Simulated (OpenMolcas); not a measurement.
# A workflow on H2S (hydrogen sulfide)

Aim: the energy (UHF/pcseg-0), then the energy (CASSCF(2,2)/pcseg-0), then the energy (CASPT2(2,2)/pcseg-0), then a single-point energy (SC-NEVPT2(2,2)/pcseg-0), then the energy (MRCI(2,2)/pcseg-0) of H2S (hydrogen sulfide). 

The results are computed with OpenMolcas 26.06.

**What is known from experiment.**

For the gas, Raman spectroscopy puts the symmetric stretch ν₁ at 2602 cm⁻¹ at room temperature, in a natural fluid inclusion that also holds CH₄, CO₂ and N₂ [3]. Infrared absorption of H₂S diluted in SF₆ has its characteristic peak at 2625 cm⁻¹ [2]. The first is assigned to ν₁ but lies roughly 10 cm⁻¹ below the value of the isolated molecule, as expected for a dense gas mixture. The second is a maximum within the rotational structure, not a band origin, and does not separate the symmetric from the antisymmetric stretch.

In ice at 10 K, H₂S formed from SO₂ and H atoms absorbs at 2559 cm⁻¹ [1]. A small band at 1860 cm⁻¹ in the deuterium experiment is assigned to the D–S stretch of solid D₂S [1]. Both belong to molecules with neighbours, which lower the stretching frequency, so the gas values suit a free-molecule calculation better. Harmonic S–H frequencies should be expected roughly 4% above the measured fundamentals.

Photofragment excitation of jet-cooled H₂S in argon gives a single rovibronic line, 0₀₀–1₁₀ (upper–lower), at 71877.7 cm⁻¹, and a feature dominated by 1₁₀–0₀₀ at 71916.5 cm⁻¹ [4]. The rotationless band origin lies between them. These lines test energy differences between specific levels, not a vertical excitation energy.

Sources

[1] "Chemical pathways of SO2 with hydrogen atoms on interstellar ice analogues" (2024, arXiv:2411.09129)
[2] "Electrochemical and Infrared Absorption Spectroscopy Detection of SF6 Decomposition Products" (2017, doi:10.3390/s17112627)
[3] "Phase transitions in natural C-O-H-N-S fluid inclusions - implications for gas mixtures and the behavior of solid H2S at low temperatures" (2021, doi:10.1038/s41467-021-27269-6)
[4] "Rotational and nuclear-spin level dependent photodissociation dynamics of H2S" (2021, doi:10.1038/s41467-021-24782-6)

The runs below aren't set against these values.

### Step 1. The molecule

The species is H2S (3 atoms), meant as a singlet with charge 0. As SMILES, `S`. The S1–H2 distance was set to 2.682 Å, away from the relaxed value. At this shape a bond of the SMILES string is far longer than usual.

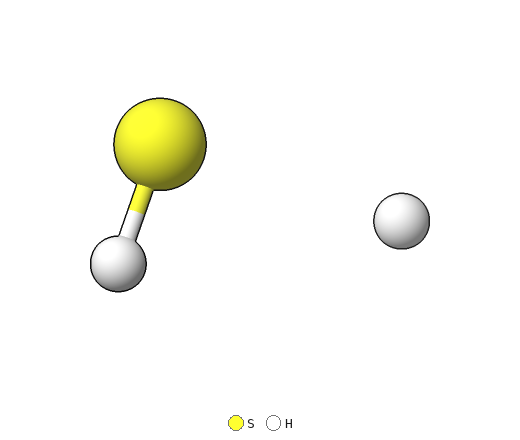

Viewed from a chosen angle; sulfur yellow, hydrogen white.

### Step 2. A single-point energy at UHF/pcseg-0 (run 1)

Contents of step1.inp:

```
* H2S Hartree-Fock

&GATEWAY
 BasLib=$CurrDir
 Coord
 3
 bohr
 S      1.68773141    -2.94594508     0.61492066
 H      0.18500419     1.88537975     0.30689152
 H     -0.36999137    -3.77081053    -0.61377927
 Basis=pcseg-0
 Group=NoSym

&SEWARD

&SCF
 UHF
 Scramble=0.25
 PrOrbitals=1 1
```

The basis set pcseg-0 is read from a file made from the Basis Set Exchange's data (not shown).

Started as:

```bash
$ export MOLCAS_MEM=1860
$ pymolcas step1.inp > step1.log
```

Standard output, cut to the lines that bear on the results:

```text
--- Start Module: gateway ---
[...]
--- Stop Module: gateway /rc=_RC_ALL_IS_WELL_ ---
--- Start Module: seward ---
[...]
      Basis functions           17
--- Stop Module: seward /rc=_RC_ALL_IS_WELL_ ---
--- Start Module: scf ---
[...]
       Convergence after  32 Iterations
[...]
::    Total SCF energy                               -398.0720725994
[...]
      Total spin, S                                     0.5868122380
[...]
      Total electronic charge=   18.000000
      Total            charge=   -0.000000
[...]
      Dipole Moment (debye):
      Origin of the operator (angstrom)=    0.8372   -1.4961    0.3013
                   X= -1.2743E+00               Y= -4.9295E-01               Z= -7.5896E-01           Total=  1.5630E+00
      Quadrupole Moment (debye*angstrom):
[...]
--- Stop Module: scf /rc=_RC_ALL_IS_WELL_ ---
[...]
```

Run time: 2.2 s. Hardware: 1 thread of Arm Neoverse V1, shared host; peak memory 0.37 GiB.

### Step 3. The energy at CASSCF(2,2)/pcseg-0 (run 2)

Contents of step2.input:

```
>>> EXPORT MOLCAS_PRINT=2

&GATEWAY
 BasLib=$CurrDir
 Coord
 3
 bohr
 S      1.68773141    -2.94594508     0.61492066
 H      0.18500419     1.88537975     0.30689152
 H     -0.36999137    -3.77081053    -0.61377927
 Basis=pcseg-0
 Group=NoSym

&SEWARD

&RASSCF
 FileOrb=$CurrDir/step1.UnaOrb
 Spin=1
 Nactel=2 0 0
 Inactive=8
 Ras2=2
 OrbListing=Nothing
```

The basis set pcseg-0 is read from a file made from the Basis Set Exchange's data (not shown).

Started as:

```bash
$ export MOLCAS_MEM=1860
$ pymolcas step2.input > step2.log
```

Standard output, cut to the lines that bear on the results:

```text
--- Start Module: gateway ---
[...]
--- Stop Module: gateway /rc=_RC_ALL_IS_WELL_ ---
--- Start Module: seward ---
[...]
      Basis functions           17
--- Stop Module: seward /rc=_RC_ALL_IS_WELL_ ---
--- Start Module: rasscf ---
[...]
      Number of active orbitals                  2
[...]
      Spin quantum number                      0.0
[...]
      Active orbitals                            2
[...]
      Number of CSFs                             3
[...]
      Number of root(s) required                 1
[...]
      Convergence after 10 iterations
[...]
      printout of CI-coefficients larger than  0.05 for root  1
      energy=    -398.080974
      conf/sym  11     Coeff  Weight
             1  20  -0.86278 0.74439
             3  02   0.50557 0.25561
      Natural orbitals and occupation numbers for root  1
      sym 1:   1.488788   0.511212
      ************************************************************************************************************************
      *                                                    Final results                                                     *
[...]
::    RASSCF root number  1 Total energy:   -398.08097380
[...]
      Total electronic charge=   18.000000
      Total            charge=   -0.000000
[...]
      Dipole Moment (debye):
      Origin of the operator (angstrom)=    0.8372   -1.4961    0.3013
                   X= -1.2838E+00               Y= -4.7235E-01               Z= -7.6197E-01           Total=  1.5658E+00
      Quadrupole Moment (debye*angstrom):
[...]
--- Stop Module: rasscf /rc=_RC_ALL_IS_WELL_ ---
[...]
```

It took 1.8 s on 1 thread of Arm Neoverse V1, shared host; peak memory 0.37 GiB.

### Step 4. The energy at CASPT2(2,2)/pcseg-0 (run 3)

Contents of step3.input:

```
* H2S CASPT2
>>> EXPORT MOLCAS_PRINT=2
&GATEWAY
BasLib = $CurrDir
Coord
3
bohr
S      1.68773141    -2.94594508     0.61492066
H      0.18500419     1.88537975     0.30689152
H     -0.36999137    -3.77081053    -0.61377927
Basis = pcseg-0
Group = NoSym
&SEWARD
&RASSCF
FileOrb = $CurrDir/step2.RasOrb
Spin = 1
Nactel = 2 0 0
Inactive = 8
Ras2 = 2
OrbListing = Nothing
&CASPT2
Imaginary = 0.1
Frozen = 5
```

The basis set pcseg-0 is read from a file made from the Basis Set Exchange's data (not shown).

Started as:

```bash
$ export MOLCAS_MEM=1860
$ pymolcas step3.input > step3.log
```

Standard output, cut to the lines that bear on the results:

```text
--- Start Module: gateway ---
[...]
--- Stop Module: gateway /rc=_RC_ALL_IS_WELL_ ---
[...]
      Basis functions           17
[...]
--- Start Module: rasscf ---
[...]
      Number of active orbitals                  2
[...]
      Spin quantum number                      0.0
[...]
      Active orbitals                            2
[...]
      Number of CSFs                             3
[...]
      Number of root(s) required                 1
[...]
      Convergence after  4 iterations
[...]
      printout of CI-coefficients larger than  0.05 for root  1
      energy=    -398.080974
      conf/sym  11     Coeff  Weight
             1  20  -0.86278 0.74439
             3  02   0.50557 0.25561
      Natural orbitals and occupation numbers for root  1
      sym 1:   1.488789   0.511211
      ************************************************************************************************************************
      *                                                    Final results                                                     *
[...]
::    RASSCF root number  1 Total energy:   -398.08097380
[...]
      Total electronic charge=   18.000000
      Total            charge=   -0.000000
[...]
      Dipole Moment (debye):
      Origin of the operator (angstrom)=    0.8372   -1.4961    0.3013
                   X= -1.2837E+00               Y= -4.7235E-01               Z= -7.6196E-01           Total=  1.5658E+00
      Quadrupole Moment (debye*angstrom):
[...]
--- Stop Module: rasscf /rc=_RC_ALL_IS_WELL_ ---
--- Start Module: caspt2 ---
[...]
 ###    WARNING: User changed nr of frozen orbitals.                         ###
 ###############################################################################
[...]
      E2 (Variational):          -0.0430206561
      Total energy:            -398.1239944572
[...]
      Reference weight:           0.98228
[...]
::    CASPT2 Root  1     Total energy:   -398.12399446
[...]
--- Stop Module: caspt2 /rc=_RC_ALL_IS_WELL_ ---
[...]
```

Wall time 1.8 s (1 thread of Arm Neoverse V1, shared host); peak memory 0.37 GiB.

### Step 5. A single-point energy at SC-NEVPT2(2,2)/pcseg-0 (run 4)

Contents of step4.inp:

```
* H2S NEVPT2
>>> EXPORT MOLCAS_PRINT=2

&GATEWAY
 BasLib
 $CurrDir
 Coord
 3
 bohr
 S      1.68773141    -2.94594508     0.61492066
 H      0.18500419     1.88537975     0.30689152
 H     -0.36999137    -3.77081053    -0.61377927
 Basis
 pcseg-0
 Group
 NoSym

&SEWARD

&RASSCF
 FileOrb
 $CurrDir/step2.RasOrb
 Spin
 1
 Nactel
 2 0 0
 Inactive
 8
 Ras2
 2
 OrbListing
 Nothing

&CASPT2
 SC-NEVPT2
 Frozen
 5
```

The basis set pcseg-0 is read from a file made from the Basis Set Exchange's data (not shown).

Started as:

```bash
$ export MOLCAS_MEM=1860
$ pymolcas step4.inp > step4.log
```

Standard output, cut to the lines that bear on the results:

```text
--- Start Module: gateway ---
[...]
--- Stop Module: gateway /rc=_RC_ALL_IS_WELL_ ---
[...]
      Basis functions           17
[...]
--- Start Module: rasscf ---
[...]
      Number of active orbitals                  2
[...]
      Spin quantum number                      0.0
[...]
      Active orbitals                            2
[...]
      Number of CSFs                             3
[...]
      Number of root(s) required                 1
[...]
      Convergence after  4 iterations
[...]
      printout of CI-coefficients larger than  0.05 for root  1
      energy=    -398.080974
      conf/sym  11     Coeff  Weight
             1  20  -0.86278 0.74439
             3  02   0.50557 0.25561
      Natural orbitals and occupation numbers for root  1
      sym 1:   1.488789   0.511211
      ************************************************************************************************************************
      *                                                    Final results                                                     *
[...]
::    RASSCF root number  1 Total energy:   -398.08097380
[...]
      Total electronic charge=   18.000000
      Total            charge=   -0.000000
[...]
      Dipole Moment (debye):
      Origin of the operator (angstrom)=    0.8372   -1.4961    0.3013
                   X= -1.2837E+00               Y= -4.7235E-01               Z= -7.6196E-01           Total=  1.5658E+00
      Quadrupole Moment (debye*angstrom):
[...]
--- Stop Module: rasscf /rc=_RC_ALL_IS_WELL_ ---
--- Start Module: caspt2 ---
[...]
 ###    WARNING: User changed nr of frozen orbitals.                         ###
 ###############################################################################
[...]
      E2 (Variational):          -0.0426706444
[...]
      E2 (Variational):          -0.0426551206
      Total energy:            -398.1236289217
[...]
      Reference weight:           0.98258
[...]
::    SC-NEVPT2 Root  1     Total energy:   -398.12362892
[...]
--- Stop Module: caspt2 /rc=_RC_ALL_IS_WELL_ ---
[...]
```

Run time: 1.8 s. Hardware: 1 thread of Arm Neoverse V1, shared host; peak memory 0.37 GiB.

### Step 6. The energy at MRCI(2,2)/pcseg-0 (run 5)

Contents of step5.inp:

```
&GATEWAY
 BasLib = $CurrDir
 Coord
 3
 bohr
 S      1.68773141    -2.94594508     0.61492066
 H      0.18500419     1.88537975     0.30689152
 H     -0.36999137    -3.77081053    -0.61377927
 Basis = pcseg-0
 Group = NoSym

&SEWARD

&RASSCF
 FileOrb = $CurrDir/step2.RasOrb
 Spin = 1
 Nactel = 2 0 0
 Inactive = 8
 Ras2 = 2
 OrbListing = Nothing

&MOTRA
 LumOrb
 Frozen = 5

&GUGA
 Electrons = 8
 Spin = 1
 Inactive = 3
 Active = 2
 CIAll = 1

&MRCI
 SDCI
```

The basis set pcseg-0 is read from a file made from the Basis Set Exchange's data (not shown).

Started as:

```bash
$ export MOLCAS_MEM=1860
$ pymolcas step5.inp > step5.log
```

Standard output, cut to the lines that bear on the results:

```text
--- Start Module: gateway ---
[...]
--- Stop Module: gateway /rc=_RC_ALL_IS_WELL_ ---
[...]
      Basis functions           17
[...]
      Number of active orbitals                  2
[...]
      Spin quantum number                      0.0
[...]
      Active orbitals                            2
[...]
      Number of CSFs                             3
[...]
      Number of root(s) required                 1
[...]
      Convergence after  4 iterations
[...]
      printout of CI-coefficients larger than  0.05 for root  1
      energy=    -398.080974
      conf/sym  11     Coeff  Weight
             1  20  -0.86278 0.74439
             3  02   0.50557 0.25561
      Natural orbitals and occupation numbers for root  1
      sym 1:   1.488789   0.511211
      ************************************************************************************************************************
      *                                                    Final results                                                     *
[...]
::    RASSCF root number  1 Total energy:   -398.08097380
[...]
      Dipole Moment (debye):
      Origin of the operator (angstrom)=    0.8372   -1.4961    0.3013
                   X= -1.2837E+00               Y= -4.7235E-01               Z= -7.6196E-01           Total=  1.5658E+00
      Quadrupole Moment (debye*angstrom):
[...]
      *** WARNING: Default frozen orbitals is overwritten by user input.
      *** Default values:   5
[...]
--- Start Module: guga ---
[...]
--- Stop Module: guga /rc=_RC_ALL_IS_WELL_ ---
--- Start Module: mrci ---
[...]
       (But an ACPF correction will be computed)
       USE THE DEFAULT ACPF G-VALUE GFAC=  0.25000000000000000
[...]
                      CI ENERGY:  -398.13356240
[...]
                ACPF CORRECTION:    -0.00114050
[...]
      Total electronic charge=   18.000000
      Total            charge=    0.000000
[...]
     ACPF CORRECTION:     -0.00114050
[...]
  CI State   1     Total energy:   -398.13356240     QDav:     -0.00153173     QACPF:     -0.00114050
[...]
--- Stop Module: mrci /rc=_RC_ALL_IS_WELL_ ---
[...]
```

Run time: 1.8 s. Hardware: 1 thread of Arm Neoverse V1, shared host; peak memory 0.37 GiB.

### Step 7. What came out

| quantity | value |
| --- | --- |
| run 1, UHF/pcseg-0: total energy | -398.07207 Eh |
| run 1, UHF/pcseg-0: dipole moment | 1.56 D |
| run 1, UHF/pcseg-0: HOMO energy | -10.33 eV |
| run 1, UHF/pcseg-0: LUMO energy | 0.40 eV |
| run 1, UHF/pcseg-0: HOMO–LUMO gap | 10.73 eV |
| run 1, UHF/pcseg-0: ⟨S²⟩ | 0.931 |
| run 2, CASSCF(2,2)/pcseg-0: total energy | -398.08097 Eh |
| run 2, CASSCF(2,2)/pcseg-0: dipole moment (CASSCF density) | 1.57 D |
| run 3, CASPT2(2,2)/pcseg-0: total energy | -398.12399 Eh |
| run 3, CASPT2(2,2)/pcseg-0: dipole moment (CASSCF density) | 1.57 D |
| run 4, SC-NEVPT2(2,2)/pcseg-0: total energy | -398.12363 Eh |
| run 4, SC-NEVPT2(2,2)/pcseg-0: dipole moment (CASSCF density) | 1.57 D |
| run 5, MRCI(2,2)/pcseg-0: total energy | -398.13356 Eh |
| run 5, MRCI(2,2)/pcseg-0: dipole moment (CASSCF density) | 1.57 D |

**Reading.** ⟨S²⟩ (run 1, UHF/pcseg-0) is 0.93 where a pure singlet has 0.00: the reference is spin-contaminated. Mulliken charges (run 1, UHF/pcseg-0) run from -0.13 on S1 to +0.13 on H3. Mulliken charges (run 3, CASPT2(2,2)/pcseg-0) of the CASSCF density run from -0.13 on S1 to +0.13 on H3; they depend strongly on the basis.
